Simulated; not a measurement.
**Single-point calculation, with input and output: Li7NbO6**

Li7NbO6 (14 atoms in the cell), computed with DFT PBEsol, scalar-relativistic, plane waves, PAW, no spin polarisation.

The structure derives from a Materials Project entry. It belongs to a series of runs on one base structure; here: the database's cell and atoms. Figures and captions count atoms from 1; the log counts them from 0 in places.

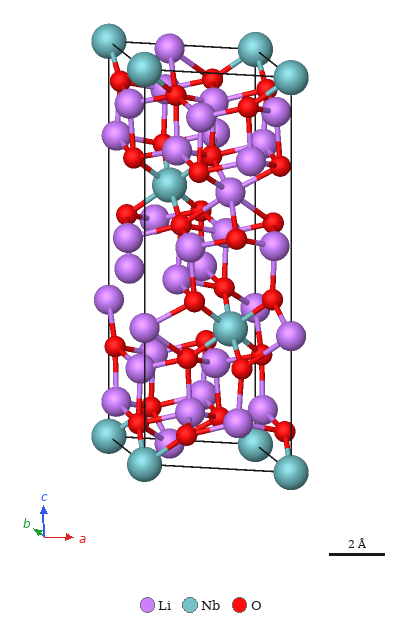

*The structure as given in the input (ball-and-stick view of the cell 3 times as large as that of the calculation, set on its symmetry axes, seen slightly off an axis). An atom can appear more than once, as a periodic image.*

### The input
```yaml
crystal:
  lattice:
    - [2.8051687724, 1.6195649459, 4.9247496334]
    - [-2.8051687724, 1.6195649459, 4.9247496334]
    - [0.0, -3.2391298917, 4.9247496334]
  atoms:
    - { symbol: Li, position: [0.49343, 0.725532, 0.123747] }
    - { symbol: Li, position: [0.235601, 0.931483, 0.489276] }
    - { symbol: Li, position: [0.931483, 0.489276, 0.235601] }
    - { symbol: Li, position: [0.654626, 0.654626, 0.654626] }
    - { symbol: Li, position: [0.123747, 0.49343, 0.725532] }
    - { symbol: Li, position: [0.725532, 0.123747, 0.49343] }
    - { symbol: Li, position: [0.489276, 0.235601, 0.931483] }
    - { symbol: Nb, position: [0.000212, 0.000212, 0.000212] }
    - { symbol: O, position: [0.639337, 0.884243, 0.230797] }
    - { symbol: O, position: [0.071598, 0.795317, 0.375719] }
    - { symbol: O, position: [0.795317, 0.375719, 0.071598] }
    - { symbol: O, position: [0.230797, 0.639337, 0.884243] }
    - { symbol: O, position: [0.884243, 0.230797, 0.639337] }
    - { symbol: O, position: [0.375719, 0.071598, 0.795317] }
basis:
  ecutwfc: 420
kpoints:
  mp_grid: { grid: [6, 6, 6] }
hamiltonian:
  xc: pbesol
scf:
  occupations: { method: gaussian, width: 0.02 }
output:
  forces: true
  stress: true
  eigenvalues: true
  populations: true
  write_density: true
  write_potential: true
  elf: true
  volumetric_format: npy
```

Machine: 4 threads of AMD EPYC (Zen 3), 32 GiB of memory available, shared host.

Launch command:
```bash
dft run input.yaml --threads 4 --pin off --max-ram 10240MiB --backend cpu --events-out ev --progress --plain --runs-dir out
```

### Log
```
Engine: dft, x86_64-unknown-linux-gnu
Pseudopotentials: kind: paw
Pseudopotential: Li, paw, valence charge 3, recommended cutoff 420 eV (normal), Li.paw
Pseudopotential: Nb, paw, valence charge 13, recommended cutoff 420 eV (normal), Nb.paw
Pseudopotential: O, paw, valence charge 6, recommended cutoff 420 eV (normal), O.paw
Functional definition: PBEsol
  exchange = pbesol_x
  correlation = pbesol_c
Crystal: 14 atoms, lattice volume = 134.243 Å³
Basis set: ecut = 420 eV, 2645 PW (Γ), exchange–correlation on 80×80×80 points (8 copies of the dense FFT grid, shifted against one another)
Bands: 49, of which v1, the nominal top of the filled ones, is band 35 counted from 1 (34 counted from 0)
Symmetry: 3 space group operations
Space group: R3 (ITA 146), of the structure as read, at distance tolerance 5.1e-5 Å
k-points: 40 of 216 (time reversal used)
Non-local potential: Li, projectors of the file, l = 0: 3, l = 1: 2, l = 2: 1
Non-local potential: Nb, projectors of the file, l = 0: 3, l = 1: 2, l = 2: 2, l = 3: 1
Non-local potential: O, projectors of the file, l = 0: 2, l = 1: 2, l = 2: 1
PAW form: soft (Blöchl's): semilocal exchange-correlation on the pseudo side does not see the compensation charge
PAW frozen core: Nb, regenerated for the run's functional, and the local potential with it (the file was generated under x = pbe(κ = 0.804, μ = 0.2195149727645171), c = pbe(β = 0.06672455060314922))
PAW frozen core: O, regenerated for the run's functional, and the local potential with it (the file was generated under x = pbe(κ = 0.804, μ = 0.2195149727645171), c = pbe(β = 0.06672455060314922))
PAW one-centre angular grid: Li, 110 points (default); XC on 64 Gauss nodes
PAW one-centre angular grid: Nb, 590 points (default); XC on 64 Gauss nodes
PAW one-centre angular grid: O, 110 points (default); XC on 64 Gauss nodes
Initial density: superposition of atomic densities (neutral atoms: chi_scale 0, normalization atom), corrected by the library's trained network
Initial wavefunctions: pseudopotential atomic-orbital guess
Functional: x = pbesol(κ = 0.804, μ = 0.12345679012345678), c = pbesol(β = 0.046)
SCF iter   1: F=—  HF=-9296.721654 eV  |F-HF|=—  |Δ(HF+E_count)|=         —  Δρ=1.44e-2  dr2=2.45e-1  ethr=1.77e-3  ⟨swp⟩=6.2  Hψ=8013  notcnv=0  defer=57
preconditioner: auto → Resta (q_TF=auto, 2.448 Å⁻¹)  ε∞=3.9  [insulator: Δε(μ)=3.408 eV  Ē_g=13.033 eV  σ=0.020 eV  W_gap=1.00  n_scr=26 (ndim 8)  ℏωp=22.2 eV  f_vac=0.037  D(μ)=0.00/eV (n_scr^D=0)  ε∞_Penn≈3.9]
SCF iter   2: F=—  HF=-9296.669074 eV  |F-HF|=—  |Δ(HF+E_count)|=   5.26e-2  Δρ=4.79e-3  dr2=3.14e-2  ethr=3.50e-4  ⟨swp⟩=2.0  Hψ=3118  notcnv=0  defer=289
SCF iter   3: F=—  HF=-9296.662703 eV  |F-HF|=—  |Δ(HF+E_count)|=   6.37e-3  Δρ=1.26e-3  dr2=1.56e-3  ethr=4.48e-5  ⟨swp⟩=2.0  Hψ=2644  notcnv=0  defer=289
SCF iter   4: F=—  HF=-9296.662394 eV  |F-HF|=—  |Δ(HF+E_count)|=   3.09e-4  Δρ=3.55e-4  dr2=1.27e-4  ethr=2.23e-6  ⟨swp⟩=2.4  Hψ=2849  notcnv=0  defer=289
SCF iter   5: F=—  HF=-9296.662428 eV  |F-HF|=—  |Δ(HF+E_count)|=   3.41e-5  Δρ=1.64e-4  dr2=3.14e-5  ethr=1.81e-7  ⟨swp⟩=2.0  Hψ=2374  notcnv=0  defer=289
SCF iter   6: F=—  HF=-9296.662557 eV  |F-HF|=—  |Δ(HF+E_count)|=   1.30e-4  Δρ=6.18e-5  dr2=4.37e-6  ethr=4.49e-8  ⟨swp⟩=2.1  Hψ=2603  notcnv=0  defer=289
SCF iter   7: F=—  HF=-9296.662558 eV  |F-HF|=—  |Δ(HF+E_count)|=   5.45e-7  Δρ=1.49e-5  dr2=3.05e-7  ethr=6.24e-9  ⟨swp⟩=2.0  Hψ=2304  notcnv=0  defer=289
SCF iter   8: F=-9296.662558 eV  HF=-9296.662558 eV  |F-HF|=3.80e-9  |Δ(HF+E_count)|=   2.09e-7  Δρ=2.43e-6  dr2=1.11e-8  ethr=1.43e-10  ⟨swp⟩=14.7  Hψ=12730  notcnv=0
SCF 1 converged in 8 iterations: F = -9296.662558 eV  dr2 = 1.11e-8
  greatest PAW one-centre occupation: 1.000 electrons in one spin orbital (limit 2), on the Li atom at site 5 (counted from 0), in its partial waves of l = 0
SCF converged after 8 iterations
Free energy (F): -9296.662558 eV
Harris-Foulkes:  -9296.662558 eV  (|F-HF|=3.80e-9)
Internal energy: -9296.662558 eV  (E = F + TS)
E sigma→0 (E₀):  -9296.662558 eV
Fermi energy:    6.024034 eV
--- Per-component energies (eV) ---
  E_band       = -835.253715
  E_kinetic    = 1600.155961
  E_local      = -4272.706661  (includes V_loc(G=0)·N_el)
  E_nonlocal   = 173.607642
  E_hartree    = 1470.913162
  E_xc         = -691.014731
  E_vxc        = -876.552774  (∫ρ·V_xc dr)
  E_paw        = -4066.528566  (= ΣΔE_a)
  E_vpaw       = -401.598037  (= ΣTr[D̂ρ^β])
  E_aug_tail   = 0.014838  (compensation charges beyond the density's cutoff)
  E_ewald      = -3511.504640
  E_core_change = 0.400436  (= ΣΔE_core)
  E_smearing   = -0.000000  (= −TS)
  E_closure    = 0.000000  (closes the sum)
  Σ components = -9296.662558   (vs F -9296.662558, Δ=0.00e0)
--- Forces (eV/Å), atoms counted from 1 ---
  atom   1  Li     0.02313652     0.08077422    -0.00971271
  atom   2  Li    -0.02604265    -0.09529973    -0.03817002
  atom   3  Li    -0.06951067     0.07020346    -0.03817002
  atom   4  Li    -0.00000000    -0.00000000    -0.06061419
  atom   5  Li    -0.08152078    -0.02035030    -0.00971271
  atom   6  Li     0.05838427    -0.06042392    -0.00971271
  atom   7  Li     0.09555331     0.02509627    -0.03817002
  atom   8  Nb     0.00000000     0.00000000     0.22358794
  atom   9  O      0.21231812     0.33793120     0.28249090
  atom  10  O     -0.27315272     0.40221532    -0.28894581
  atom  11  O      0.48490504     0.03544953    -0.28894581
  atom  12  O     -0.39881607     0.01490729     0.28249090
  atom  13  O      0.18649794    -0.35283849     0.28249090
  atom  14  O     -0.21175233    -0.43766485    -0.28894581
  max |Σ_I F_I| component: 3.91e-5 eV/Å
--- Stress (GPa, compression-positive) ---
       -6.020700      -0.000001      -0.000000
        0.000001      -6.020700      -0.000000
       -0.000000      -0.000000      -6.037890
  P = ⅓ Tr σ = -6.0264 GPa (-60.264 kbar)
--- Band table (eV; the first three rows and the last of 40) ---
  k-point 0: bands = ["-50.0834", "-38.4302", "-37.9938", "-37.9549", "-37.9549", "-37.8095", "-37.8080", "-37.8080", "-26.2470", "-26.2380", "-26.2380", "-11.9306", "-11.5298", "-11.5298", "-11.0187", "-11.0187", "-10.9743", "0.4815", "0.9546", "0.9546", "1.1144", "1.3103", "1.3103", "1.8434", "2.4069", "2.4069", "2.6580", "2.8215", "3.5989", "3.5989", "3.8391", "3.8391", "3.9896", "3.9896", "4.2287", "8.0501", "8.1480", "8.1480", "9.6997", "12.0141", "12.0182", "12.0182", "12.5156", "13.9068", "14.2028", "14.2344", "14.2344", "15.0239", "15.0239"]
  k-point 1: bands = ["-50.0834", "-38.4301", "-37.9917", "-37.9568", "-37.9557", "-37.8102", "-37.8082", "-37.8067", "-26.2471", "-26.2381", "-26.2380", "-11.9061", "-11.5319", "-11.5134", "-11.0533", "-11.0266", "-10.9783", "0.5763", "0.9183", "0.9960", "1.1467", "1.2366", "1.2946", "1.9518", "2.2383", "2.5130", "2.8207", "3.0060", "3.4250", "3.5607", "3.6687", "3.7723", "3.9653", "3.9934", "4.1690", "8.0640", "8.1010", "8.1734", "9.9483", "11.6576", "11.7874", "12.0521", "12.6809", "13.6961", "14.1430", "14.2590", "14.3355", "15.2003", "15.5245"]
  k-point 2: bands = ["-50.0834", "-38.4300", "-37.9863", "-37.9616", "-37.9571", "-37.8104", "-37.8087", "-37.8052", "-26.2472", "-26.2381", "-26.2380", "-11.8520", "-11.5338", "-11.4748", "-11.1336", "-11.0508", "-10.9800", "0.7417", "0.9021", "1.0681", "1.1009", "1.2827", "1.4607", "1.8022", "2.2242", "2.6188", "2.9526", "3.0638", "3.2672", "3.3541", "3.6201", "3.7645", "3.9078", "3.9514", "4.0647", "7.9111", "8.0997", "8.2575", "10.4470", "11.1651", "11.4658", "12.0242", "12.7214", "13.3619", "14.1450", "14.4007", "14.7309", "15.3036", "15.9858"]
  k-point 39: bands = ["-50.0834", "-38.4297", "-37.9950", "-37.9550", "-37.9550", "-37.8090", "-37.8080", "-37.8080", "-26.2466", "-26.2379", "-26.2379", "-11.7674", "-11.5000", "-11.5000", "-11.1880", "-11.0456", "-11.0456", "0.6694", "0.9936", "0.9936", "1.3706", "1.3706", "1.7493", "1.9678", "2.4729", "2.4729", "2.4976", "2.7637", "3.2095", "3.2399", "3.2399", "3.8129", "3.8129", "3.9987", "3.9987", "8.2558", "8.2710", "8.2710", "11.2084", "11.5685", "12.0019", "12.0019", "12.0275", "12.8807", "14.6242", "14.7274", "14.7274", "15.4418", "15.4418"]
--- Löwdin populations: 14 sites ---
  site symbol       q [e]
     0     Li      2.2591
     1     Li      2.2599
     2     Li      2.2599
     3     Li      2.2629
     4     Li      2.2591
     5     Li      2.2591
     6     Li      2.2599
     7     Nb     11.6422
     8      O      7.0011
     9      O      6.9613
    10      O      6.9613
    11      O      7.0011
    12      O      7.0011
    13      O      6.9613
  spilling = 0.009291 (of n_electrons = 70.000000)
```

### File populations.tsv
```
# site	symbol	l	j	q
# orbitals = lowdin
# n_electrons = 70.000000
# spilling = 0.009291
0	Li	0_1S	-	1.936118
0	Li	0_2S	-	0.323030
1	Li	0_1S	-	1.932820
1	Li	0_2S	-	0.327108
2	Li	0_1S	-	1.932820
2	Li	0_2S	-	0.327108
3	Li	0_1S	-	1.937375
3	Li	0_2S	-	0.325525
4	Li	0_1S	-	1.936118
4	Li	0_2S	-	0.323030
5	Li	0_1S	-	1.936118
5	Li	0_2S	-	0.323030
6	Li	0_1S	-	1.932820
6	Li	0_2S	-	0.327108
7	Nb	0_4S	-	1.890423
7	Nb	0_5S	-	0.479762
7	Nb	1_4P	-	5.982151
7	Nb	2_4D	-	3.289857
8	O	0_2S	-	1.776058
8	O	1_2P	-	5.225052
9	O	0_2S	-	1.774182
9	O	1_2P	-	5.187135
10	O	0_2S	-	1.774182
10	O	1_2P	-	5.187135
11	O	0_2S	-	1.776058
11	O	1_2P	-	5.225052
12	O	0_2S	-	1.776058
12	O	1_2P	-	5.225052
13	O	0_2S	-	1.774182
13	O	1_2P	-	5.187135
```

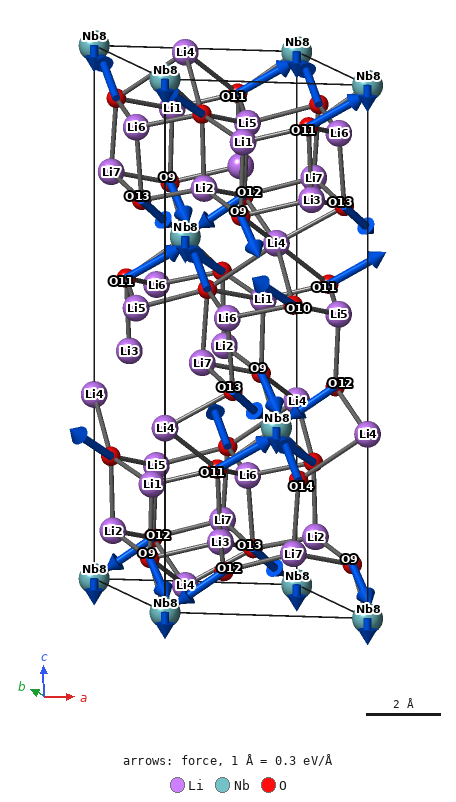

*Forces on the atoms as blue arrows (ball-and-stick view of the cell 3 times as large as that of the calculation, set on its symmetry axes, seen slightly off an axis; atoms are numbered from 1 in the order of the input).*

The largest act on O10, O11, O14 (0.57 eV/Å); O9, O12, O13 (0.49 eV/Å); Nb8 (0.22 eV/Å). The geometry is not a stationary point of this energy.

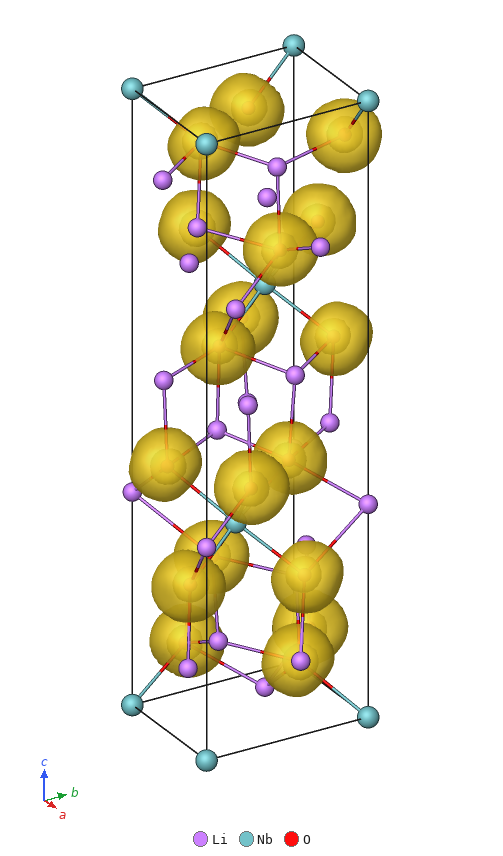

*Isosurface of the ELF at 0.75 (yellow), seen slightly off an axis. Core shells and regions of very low density are left out. Sticks mark near contacts. The outline is the cell set on symmetry axes.*

Values along the shortest contacts: Li–O (1.90 Å): the ELF is about 0.60 at the midpoint. Nb–O (2.02 Å): the ELF peaks at about 0.80 in the valence shell of O, 0.6 Å from its nucleus, and drops to about 0.25 between the two atoms. In a PAW calculation such maps are meaningful between the atoms, not at the nuclei.

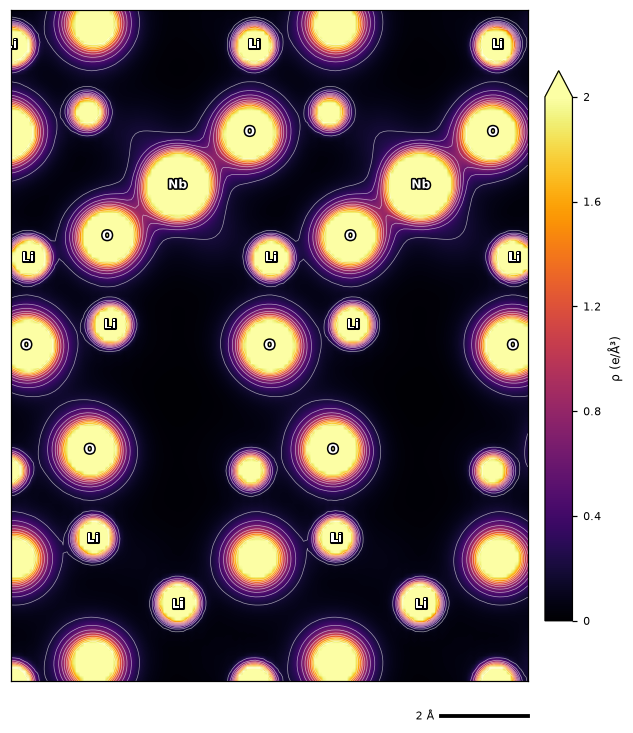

*Valence electron density on the (100) plane of the conventional cell.*

The section cuts through Li, Nb and O sites. Li–O (1.90 Å): ρ is about 0.43 e/Å³ halfway. Nb–O (2.02 Å): ρ at the midpoint is about 0.85 e/Å³. Li–O (2.03 Å): ρ is about 0.32 e/Å³ halfway. Nb–O (2.06 Å): ρ at the midpoint is about 0.76 e/Å³. Away from the nuclei the density in this plane falls to 0.01 e/Å³ at its lowest.

### Summary

```csv
quantity,value
outcome,converged
space group (tolerance 0.01 Å),R3 (146)
electrons treated,70
free energy,−9296.6626 eV
Fermi energy,6.024 eV
gap on the k-point mesh,3.59 eV
pressure,−6.03 GPa
largest force (length of the vector),0.566 eV/Å
wall time,13 s (CPU time 49 s)
peak memory,0.6 GiB
```

### Remarks

The cell is under a tension of 6.0 GPa at this level, so it is not at its equilibrium volume.
